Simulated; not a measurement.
**C6H15AlO3: a spread of methods and bases**

Aim: run C6H15AlO3 under a spread of inputs, and see what each costs and gives.

Program: an electronic-structure code, Gaussian basis. Level of theory: the settings change from run to run. These are calculated values, not measurements.

### Step 1. The relaxed structure

The structure was relaxed beforehand with PBE0-D4 in a triple-zeta def2 set.

SMILES `CC[O][Al]([O]CC)[O]CC`, 25 atoms, charge 0, spin multiplicity 1.

Atoms are counted from 1 here; the program's logs count them from 0.

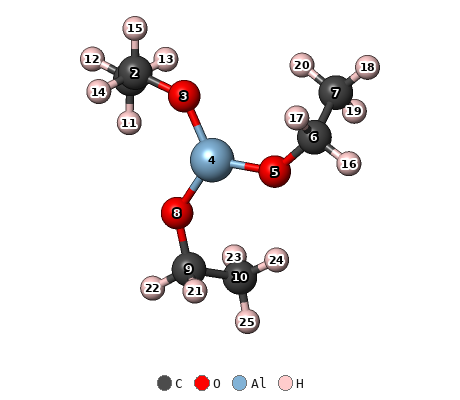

The geometry (carbon dark grey, oxygen red, aluminium light blue, hydrogen pink); atoms are numbered from 1 in the order of the file.

### Step 2. wB97X-V/def2-TZVPD

This run has relativity set to none.

File in.yaml:

```yaml
crystal:
  periodic: [false, false, false]
  atoms:
    - {symbol: C, position_ang: [1.184962, -2.654387, -1.391849]}
    - {symbol: C, position_ang: [0.720957, -2.817489, 0.039170]}
    - {symbol: O, position_ang: [-0.064862, -1.738084, 0.470995]}
    - {symbol: Al, position_ang: [0.183561, -0.079919, 0.596356]}
    - {symbol: O, position_ang: [-1.061912, 0.917401, 1.127902]}
    - {symbol: C, position_ang: [-2.404288, 0.699263, 1.474589]}
    - {symbol: C, position_ang: [-3.209743, 0.138259, 0.323013]}
    - {symbol: O, position_ang: [1.684762, 0.578613, 0.221087]}
    - {symbol: C, position_ang: [2.194304, 1.885726, 0.181916]}
    - {symbol: C, position_ang: [1.444703, 2.764452, -0.795620]}
    - {symbol: H, position_ang: [1.812787, -1.764832, -1.493066]}
    - {symbol: H, position_ang: [1.769527, -3.521779, -1.710085]}
    - {symbol: H, position_ang: [0.328424, -2.555169, -2.063483]}
    - {symbol: H, position_ang: [1.591007, -2.939607, 0.697393]}
    - {symbol: H, position_ang: [0.118704, -3.728328, 0.134581]}
    - {symbol: H, position_ang: [-2.827159, 1.659002, 1.793144]}
    - {symbol: H, position_ang: [-2.468818, 0.020327, 2.334841]}
    - {symbol: H, position_ang: [-4.256480, 0.007472, 0.610417]}
    - {symbol: H, position_ang: [-3.173080, 0.813879, -0.535270]}
    - {symbol: H, position_ang: [-2.816507, -0.835487, 0.018043]}
    - {symbol: H, position_ang: [2.161445, 2.335959, 1.182587]}
    - {symbol: H, position_ang: [3.250195, 1.824045, -0.105628]}
    - {symbol: H, position_ang: [1.486833, 2.340569, -1.802116]}
    - {symbol: H, position_ang: [0.396110, 2.859530, -0.500305]}
    - {symbol: H, position_ang: [1.881065, 3.766385, -0.828413]}
basis:
  gaussian: {orbitals: def2-TZVPD}
hamiltonian: {xc: {name: wB97X-V}, pseudopotentials: {relativity: none}}
output: {forces: true}
```

Launch:

```sh
> dft run in.yaml --threads 4 --pin off --events-out ev --progress --plain --max-ram 41984MiB --backend cuda --devices 0, --max-vram 37GiB
```

The log of the run, cut to the lines that bear on the results:

```text
Functional definition: wB97X-V
  name "wB97X-V"
  cite "Mardirossian & Head-Gordon, Phys. Chem. Chem. Phys. 16, 9904 (2014) doi:10.1039/C3CP54374A"
  cite "Becke, J. Chem. Phys. 107, 8554 (1997) doi:10.1063/1.475007"
  cite "Vydrov & Van Voorhis, J. Chem. Phys. 133, 244103 (2010) doi:10.1063/1.3521275"
[...]
      + integral(e_c_pw_opposite_spin*poly(b97_u_opposite, cos0, cos1)) + vv10(b, c)
2634 factors; their error is unknown
1019 factors; integrals over basis functions are off by at most 7.1e-6 eV
[...]
mean field -19209.51771369 eV, -705.9367552994 hartree, gradient 4.7e-5 eV, S^2 0.000000; 0 other end points of the search recorded, 0 dependent functions left out
[...]
reference -19209.51770997 eV, -705.9367551627 hartree; 44, 44 occupied and 476, 476 virtual orbitals, 2634 factors
Total energy: -19209.51770997 eV, -705.9367551627 hartree
Atom 0 at     1.184962    -2.654387    -1.391849 Å, force     0.048503     0.031146    -0.165542 eV/Å
Atom 1 at     0.720957    -2.817489     0.039170 Å, force     0.101071    -0.282022     0.081658 eV/Å
Atom 2 at    -0.064862    -1.738084     0.470995 Å, force    -0.179908     0.137455     0.072345 eV/Å
Atom 3 at     0.183561    -0.079919     0.596356 Å, force     0.002365     0.000593     0.007187 eV/Å
Atom 4 at    -1.061912     0.917401     1.127902 Å, force     0.208839     0.097964    -0.054183 eV/Å
[...]
Atom 9 at     1.444703     2.764452    -0.795620 Å, force    -0.095183     0.091984    -0.114356 eV/Å
Atom 10 at     1.812787    -1.764832    -1.493066 Å, force     0.032982     0.047682    -0.004559 eV/Å
Atom 11 at     1.769527    -3.521779    -1.710085 Å, force     0.024383    -0.040063    -0.005361 eV/Å
Atom 12 at     0.328424    -2.555169    -2.063483 Å, force    -0.049377     0.005355    -0.030652 eV/Å
Atom 13 at     1.591007    -2.939607     0.697393 Å, force     0.028380     0.010985     0.033521 eV/Å
Atom 14 at     0.118704    -3.728328     0.134581 Å, force    -0.021593    -0.030644     0.005147 eV/Å
Atom 15 at    -2.827159     1.659002     1.793144 Å, force    -0.012879     0.033707     0.011868 eV/Å
Atom 16 at    -2.468818     0.020327     2.334841 Å, force     0.016058    -0.028550     0.032362 eV/Å
Atom 17 at    -4.256480     0.007472     0.610417 Å, force    -0.042519    -0.003366     0.020390 eV/Å
Atom 18 at    -3.173080     0.813879    -0.535270 Å, force     0.005957     0.039513    -0.042566 eV/Å
Atom 19 at    -2.816507    -0.835487     0.018043 Å, force     0.022089    -0.051891    -0.016127 eV/Å
Atom 20 at     2.161445     2.335959     1.182587 Å, force    -0.010349     0.002221     0.044668 eV/Å
Atom 21 at     3.250195     1.824045    -0.105628 Å, force     0.036872    -0.003851    -0.008869 eV/Å
Atom 22 at     1.486833     2.340569    -1.802116 Å, force     0.005152    -0.027509    -0.051305 eV/Å
Atom 23 at     0.396110     2.859530    -0.500305 Å, force    -0.056173     0.004234     0.016317 eV/Å
Atom 24 at     1.881065     3.766385    -0.828413 Å, force     0.023940     0.040506     0.005164 eV/Å
Dipole moment:    -0.015838     0.004927    -0.051814 e Å
```

Wall time 16 s (1 × H100 (card shared with other runs) with 4 threads of AMD EPYC 7R13, shared host).

Largest force 0.311 eV/Å, dipole 0.26 D.

### Step 3. r2SCAN50/def2-TZVPD

Set apart from the defaults: unrestricted orbitals, D3(BJ) dispersion.

Edit in.yaml of step 2 so:

```diff
@@ -30,3 +30,3 @@
   gaussian: {orbitals: def2-TZVPD}
-hamiltonian: {xc: {name: wB97X-V}, pseudopotentials: {relativity: none}}
-output: {forces: true}
+magnetization: {spin_polarized: true, initial_magnetization: 0}
+hamiltonian: {xc: {name: r2SCAN50}, dispersion: d3bj}
```

The command is unchanged.

The log of the run, cut to the lines that bear on the results:

```text
Warning: the engine holds no damping parameters fitted to this dispersion correction and functional, so the run takes those fitted to r2scan50 beside the three-body term, which d3bj leaves out (hamiltonian.dispersion, under Limitations)
Functional definition: r2SCAN50
  name "r2SCAN50"
  cite "Bursch, Neugebauer, Ehlert & Grimme, J. Chem. Phys. 156, 134105 (2022) doi:10.1063/5.0086040"
  cite "Furness, Kaplan, Ning, Perdew & Sun, J. Phys. Chem. Lett. 11, 8208 (2020) doi:10.1021/acs.jpclett.0c02405"
  cite "Furness, Kaplan, Ning, Perdew & Sun, J. Phys. Chem. Lett. 11, 9248 (2020) doi:10.1021/acs.jpclett.0c03077"
  parent r2scan
[...]
3070 factors; their error is unknown
[...]
mean field -19203.70404769 eV, -705.7231070144 hartree, gradient 4.2e-5 eV, S^2 0.000000; 0 other end points of the search recorded, 0 dependent functions left out
reference -19203.70406341 eV, -705.7231075922 hartree; 44, 44 occupied and 476, 476 virtual orbitals, 3070 factors
Total energy: -19203.91589336 eV, -705.7308921993 hartree
```

Run time: 13 s. Hardware: 1 × H100 (card shared with other runs) with 4 threads of AMD EPYC 7R13, shared host.

⟨S²⟩ 0.000.

### Step 4. B3LYP5/x2c-TZVPPall

This run has charge +1, multiplicity 2.

Edit in.yaml of step 3 so:

```diff
@@ -29,4 +29,6 @@
 basis:
-  gaussian: {orbitals: def2-TZVPD}
-magnetization: {spin_polarized: true, initial_magnetization: 0}
-hamiltonian: {xc: {name: r2SCAN50}, dispersion: d3bj}
+  gaussian: {orbitals: x2c-TZVPPall}
+total_charge: 1
+magnetization: {spin_polarized: true, initial_magnetization: 1}
+hamiltonian: {xc: {name: B3LYP5}}
+output: {forces: true}
```

Launched as before.

The log of the run, cut to the lines that bear on the results:

```text
Functional definition: B3LYP5
  name "B3LYP5"
  cite "Stephens, Devlin, Chabalowski & Frisch, J. Phys. Chem. 98, 11623 (1994) doi:10.1021/j100096a001"
  cite "Becke, Phys. Rev. A 38, 3098 (1988) doi:10.1103/PhysRevA.38.3098"
  cite "Lee, Yang & Parr, Phys. Rev. B 37, 785 (1988) doi:10.1103/PhysRevB.37.785"
  cite "Vosko, Wilk & Nusair, Can. J. Phys. 58, 1200 (1980) doi:10.1139/p80-159"
[...]
2704 factors; their error is unknown
[...]
mean field -19216.05325715 eV, -706.1769320915 hartree, gradient 6.9e-6 eV, S^2 0.756458; 20 other end points of the search recorded, 0 dependent functions left out
[...]
reference -19216.05365421 eV, -706.1769466832 hartree; 44, 43 occupied and 487, 488 virtual orbitals, 2704 factors
Total energy: -19216.05365421 eV, -706.1769466832 hartree
Relativity: scalar
[...]
Atom 15 at    -2.827159     1.659002     1.793144 Å, force     0.179258    -0.118598    -0.027750 eV/Å
Atom 16 at    -2.468818     0.020327     2.334841 Å, force     0.139112    -0.205188    -0.046689 eV/Å
Atom 17 at    -4.256480     0.007472     0.610417 Å, force     0.153784     0.062851     0.118723 eV/Å
Atom 18 at    -3.173080     0.813879    -0.535270 Å, force     0.004117     0.021626     0.118534 eV/Å
Atom 19 at    -2.816507    -0.835487     0.018043 Å, force    -0.093644     0.036122     0.020167 eV/Å
Atom 20 at     2.161445     2.335959     1.182587 Å, force    -0.160995    -0.047479     0.095782 eV/Å
Atom 21 at     3.250195     1.824045    -0.105628 Å, force    -0.153505    -0.082971     0.097766 eV/Å
Atom 22 at     1.486833     2.340569    -1.802116 Å, force     0.071256    -0.000776     0.075856 eV/Å
Atom 23 at     0.396110     2.859530    -0.500305 Å, force     0.054368     0.079579    -0.033158 eV/Å
Atom 24 at     1.881065     3.766385    -0.828413 Å, force    -0.003870    -0.129476     0.070173 eV/Å
Dipole moment:    -0.136750     0.036712     0.129776 e Å
```

Wall time 85 s (1 × H100 (card shared with other runs) with 4 threads of AMD EPYC 7R13, shared host).

Largest force 1.222 eV/Å, ⟨S²⟩ 0.756.

### Step 5. B2GP-PLYP/pcseg-2

This run has a point charge of 1.00 e beside it.

Edit in.yaml of step 4 so:

```diff
@@ -29,6 +29,4 @@
 basis:
-  gaussian: {orbitals: x2c-TZVPPall}
-total_charge: 1
-magnetization: {spin_polarized: true, initial_magnetization: 1}
-hamiltonian: {xc: {name: B3LYP5}}
+  gaussian: {orbitals: pcseg-2, point_charges: [{charge: 1.00, position_ang: [8.224, -0.672, 0.967]}]}
+hamiltonian: {xc: {name: B2GP-PLYP}}
 output: {forces: true}
```

Launched as before.

The log of the run, cut to the lines that bear on the results:

```text
Functional definition: B2GP-PLYP
  name "B2GP-PLYP"
  cite "Karton, Tarnopolsky, Lamère, Schatz & Martin, J. Phys. Chem. A 112, 12868 (2008) doi:10.1021/jp801805p"
  cite "Becke, Phys. Rev. A 38, 3098 (1988) doi:10.1103/PhysRevA.38.3098"
  cite "Lee, Yang & Parr, Phys. Rev. B 37, 785 (1988) doi:10.1103/PhysRevB.37.785"
[...]
3036 factors; integrals over basis functions are off by at most 9.9e-4 eV
[...]
mean field -19177.16351346 eV, -704.7477603713 hartree, gradient 3.4e-6 eV, S^2 0.000000; 0 other end points of the search recorded, 0 dependent functions left out
14 core orbitals not correlated: weight in the atoms' cores, before any rotation towards them, 1.000 or more for the frozen orbitals, at most 0.000 for the correlated occupied ones
reference -19177.16372954 eV, -704.7477683120 hartree; 30, 30 occupied and 470, 470 virtual orbitals, 3036 factors
[...]
Atom 15 at    -2.827159     1.659002     1.793144 Å, force     0.105699    -0.210728    -0.070182 eV/Å
Atom 16 at    -2.468818     0.020327     2.334841 Å, force     0.036162     0.141593    -0.180215 eV/Å
Atom 17 at    -4.256480     0.007472     0.610417 Å, force     0.195769     0.027155    -0.046059 eV/Å
Atom 18 at    -3.173080     0.813879    -0.535270 Å, force    -0.011541    -0.116604     0.157752 eV/Å
Atom 19 at    -2.816507    -0.835487     0.018043 Å, force    -0.083981     0.172268     0.053706 eV/Å
Atom 20 at     2.161445     2.335959     1.182587 Å, force    -0.000606    -0.086927    -0.187911 eV/Å
Atom 21 at     3.250195     1.824045    -0.105628 Å, force    -0.143091     0.022839     0.019217 eV/Å
Atom 22 at     1.486833     2.340569    -1.802116 Å, force    -0.011127     0.073587     0.186352 eV/Å
Atom 23 at     0.396110     2.859530    -0.500305 Å, force     0.220137    -0.021500    -0.052392 eV/Å
Atom 24 at     1.881065     3.766385    -0.828413 Å, force    -0.080980    -0.168726     0.009974 eV/Å
Dipole moment:    -0.231952     0.021456    -0.072556 e Å
```

Wall time 19 s (1 × H100 (card shared with other runs) with 4 threads of AMD EPYC 7R13, shared host); peak host memory 3.5 GiB.

Largest force 0.609 eV/Å, dipole 1.17 D.

### Step 6. PBEsol/x2c-TZVPPall

Options: D4 dispersion, the search for lower states set to off.

Edit in.yaml of step 5 so:

```diff
@@ -29,4 +29,4 @@
 basis:
-  gaussian: {orbitals: pcseg-2, point_charges: [{charge: 1.00, position_ang: [8.224, -0.672, 0.967]}]}
-hamiltonian: {xc: {name: B2GP-PLYP}}
-output: {forces: true}
+  gaussian: {orbitals: x2c-TZVPPall}
+hamiltonian: {xc: {name: PBEsol}, dispersion: d4}
+scf: {lower_state_search: off}
```

The command is unchanged.

The log of the run, cut to the lines that bear on the results:

```text
Functional definition: PBEsol
  name "PBEsol"
  cite "Perdew et al., Phys. Rev. Lett. 100, 136406 (2008) doi:10.1103/PhysRevLett.100.136406"
  cite "Perdew, Burke & Ernzerhof, Phys. Rev. Lett. 77, 3865 (1996) doi:10.1103/PhysRevLett.77.3865"
  parent pbesol
[...]
2685 factors; their error is unknown
[...]
mean field -19151.46941633 eV, -703.8035197177 hartree, gradient 2.1e-6 eV, S^2 0.000000; 0 other end points of the search recorded, 0 dependent functions left out
reference -19151.46948961 eV, -703.8035224110 hartree; 44, 44 occupied and 487, 487 virtual orbitals, 2685 factors
Total energy: -19151.67591061 eV, -703.8111082429 hartree
Relativity: scalar
Checks for a lower state left out: stability, starts, cluster_reference, orbital_swaps, neighbouring_geometries, increment
```

It took 5.5 s on 1 × H100 (card shared with other runs) with 4 threads of AMD EPYC 7R13, shared host.

### Step 7. SVWN5/cc-pVTZ

Edit in.yaml of step 6 so:

```diff
@@ -29,4 +29,4 @@
 basis:
-  gaussian: {orbitals: x2c-TZVPPall}
-hamiltonian: {xc: {name: PBEsol}, dispersion: d4}
-scf: {lower_state_search: off}
+  gaussian: {orbitals: cc-pVTZ}
+hamiltonian: {xc: {name: SVWN5}}
+output: {forces: true}
```

Same command.

The log of the run, cut to the lines that bear on the results:

```text
Functional definition: SVWN5
  name "SVWN5"
  cite "Dirac, Proc. Camb. Phil. Soc. 26, 376 (1930) doi:10.1017/S0305004100016108"
  cite "Slater, Phys. Rev. 81, 385 (1951) doi:10.1103/PhysRev.81.385"
  cite "Vosko, Wilk & Nusair, Can. J. Phys. 58, 1200 (1980) doi:10.1139/p80-159"
[...]
2658 factors; their error is unknown
[...]
mean field -19080.92482959 eV, -701.2110539720 hartree, gradient 1.6e-5 eV, S^2 0.000000; 0 other end points of the search recorded, 0 dependent functions left out
[...]
reference -19080.92489382 eV, -701.2110563325 hartree; 44, 44 occupied and 470, 470 virtual orbitals, 2658 factors
Total energy: -19080.92489382 eV, -701.2110563325 hartree
Atom 0 at     1.184962    -2.654387    -1.391849 Å, force    -0.179470    -0.067715     0.513181 eV/Å
Atom 1 at     0.720957    -2.817489     0.039170 Å, force    -0.055591     0.416603    -0.393211 eV/Å
[...]
Atom 15 at    -2.827159     1.659002     1.793144 Å, force    -0.121645     0.267407     0.084043 eV/Å
Atom 16 at    -2.468818     0.020327     2.334841 Å, force    -0.022623    -0.191345     0.228978 eV/Å
Atom 17 at    -4.256480     0.007472     0.610417 Å, force    -0.265409    -0.035203     0.069616 eV/Å
Atom 18 at    -3.173080     0.813879    -0.535270 Å, force     0.022666     0.180334    -0.205503 eV/Å
Atom 19 at    -2.816507    -0.835487     0.018043 Å, force     0.149432    -0.267203    -0.063258 eV/Å
Atom 20 at     2.161445     2.335959     1.182587 Å, force    -0.014537     0.129776     0.269360 eV/Å
Atom 21 at     3.250195     1.824045    -0.105628 Å, force     0.293068    -0.014128    -0.085190 eV/Å
Atom 22 at     1.486833     2.340569    -1.802116 Å, force     0.019284    -0.122528    -0.244596 eV/Å
Atom 23 at     0.396110     2.859530    -0.500305 Å, force    -0.292797    -0.008648     0.111311 eV/Å
Atom 24 at     1.881065     3.766385    -0.828413 Å, force     0.107318     0.254916    -0.010178 eV/Å
Dipole moment:    -0.015724     0.004840    -0.051006 e Å
```

Run time: 6 s. Hardware: 1 × H100 (card shared with other runs) with 4 threads of AMD EPYC 7R13, shared host.

Largest force 0.576 eV/Å, dipole 0.26 D.

### Step 8. wB97/aug-pcseg-2

Options: atoms shaken by 0.08 Å.

File in.yaml:

```yaml
crystal:
  periodic: [false, false, false]
  atoms:
    - {symbol: C, position_ang: [1.163858, -2.738284, -1.443382]}
    - {symbol: C, position_ang: [0.696934, -2.773454, 0.012221]}
    - {symbol: O, position_ang: [-0.107838, -1.829564, 0.352901]}
    - {symbol: Al, position_ang: [0.152270, -0.156163, 0.558169]}
    - {symbol: O, position_ang: [-0.971282, 0.949564, 1.053291]}
    - {symbol: C, position_ang: [-2.298766, 0.658668, 1.554861]}
    - {symbol: C, position_ang: [-3.261089, 0.169451, 0.397941]}
    - {symbol: O, position_ang: [1.612720, 0.536274, 0.122378]}
    - {symbol: C, position_ang: [2.169084, 1.909878, 0.202939]}
    - {symbol: C, position_ang: [1.368583, 2.750209, -0.704890]}
    - {symbol: H, position_ang: [1.828799, -1.722368, -1.573500]}
    - {symbol: H, position_ang: [1.769102, -3.704521, -1.765621]}
    - {symbol: H, position_ang: [0.354343, -2.554813, -1.957027]}
    - {symbol: H, position_ang: [1.579406, -2.817287, 0.740700]}
    - {symbol: H, position_ang: [0.079660, -3.683278, 0.066428]}
    - {symbol: H, position_ang: [-2.736535, 1.480117, 1.829068]}
    - {symbol: H, position_ang: [-2.509453, 0.065416, 2.169431]}
    - {symbol: H, position_ang: [-4.252755, -0.060643, 0.588261]}
    - {symbol: H, position_ang: [-3.257036, 0.827251, -0.637853]}
    - {symbol: H, position_ang: [-2.794240, -0.877261, 0.092659]}
    - {symbol: H, position_ang: [2.108900, 2.235165, 1.128859]}
    - {symbol: H, position_ang: [3.229533, 1.846775, -0.049855]}
    - {symbol: H, position_ang: [1.409310, 2.245802, -1.797365]}
    - {symbol: H, position_ang: [0.551010, 2.850150, -0.434890]}
    - {symbol: H, position_ang: [1.940984, 3.794222, -0.902517]}
basis:
  gaussian: {orbitals: aug-pcseg-2}
hamiltonian: {xc: {name: wB97}}
output: {forces: true}
```

The command is unchanged.

The log of the run, cut to the lines that bear on the results:

```text
Functional definition: wB97
  name "wB97"
  cite "Chai & Head-Gordon, J. Chem. Phys. 128, 084106 (2008) doi:10.1063/1.2834918"
  cite "Becke, J. Chem. Phys. 107, 8554 (1997) doi:10.1063/1.475007"
[...]
  # The coefficients of nought are those of the uniform gas.
[...]
      + integral(e_c_pw_opposite_spin*poly(b97_u_opposite, 1, cos1, cos2, cos3, cos4))
3040 factors; their error is unknown
1769 factors; integrals over basis functions are off by at most 2.5e-5 eV
[...]
mean field -19206.39563430 eV, -705.8220209980 hartree, gradient 4.6e-5 eV, S^2 0.000000; 0 other end points of the search recorded, 0 dependent functions left out
[...]
reference -19206.39560706 eV, -705.8220199968 hartree; 44, 44 occupied and 765, 765 virtual orbitals, 3040 factors
Total energy: -19206.39560706 eV, -705.8220199968 hartree
[...]
Atom 15 at    -2.736535     1.480117     1.829068 Å, force    -1.800630     5.405774     1.915299 eV/Å
Atom 16 at    -2.509453     0.065416     2.169431 Å, force    -1.127324    -9.553939     9.939942 eV/Å
Atom 17 at    -4.252755    -0.060643     0.588261 Å, force    -2.043693    -0.066594     1.117232 eV/Å
Atom 18 at    -3.257036     0.827251    -0.637853 Å, force     0.219346    -1.415693     2.882222 eV/Å
Atom 19 at    -2.794240    -0.877261     0.092659 Å, force    -0.957470     1.942037     0.229369 eV/Å
Atom 20 at     2.108900     2.235165     1.128859 Å, force    -0.408636     1.506533     4.863693 eV/Å
Atom 21 at     3.229533     1.846775    -0.049855 Å, force    -0.107716    -0.048951    -0.254637 eV/Å
Atom 22 at     1.409310     2.245802    -1.797365 Å, force    -0.326483     1.107228     2.496295 eV/Å
Atom 23 at     0.551010     2.850150    -0.434890 Å, force   -14.161066     1.970992     4.559228 eV/Å
Atom 24 at     1.940984     3.794222    -0.902517 Å, force    -1.572571    -2.199881     0.701812 eV/Å
Dipole moment:    -0.153060     0.127520     0.196569 e Å
```

Wall time 15 s (1 × H100 (card shared with other runs) with 4 threads of AMD EPYC 7R13, shared host); peak host memory 1.8 GiB.

Largest force 17.960 eV/Å, dipole 1.34 D.

[end of part 1 of 2]
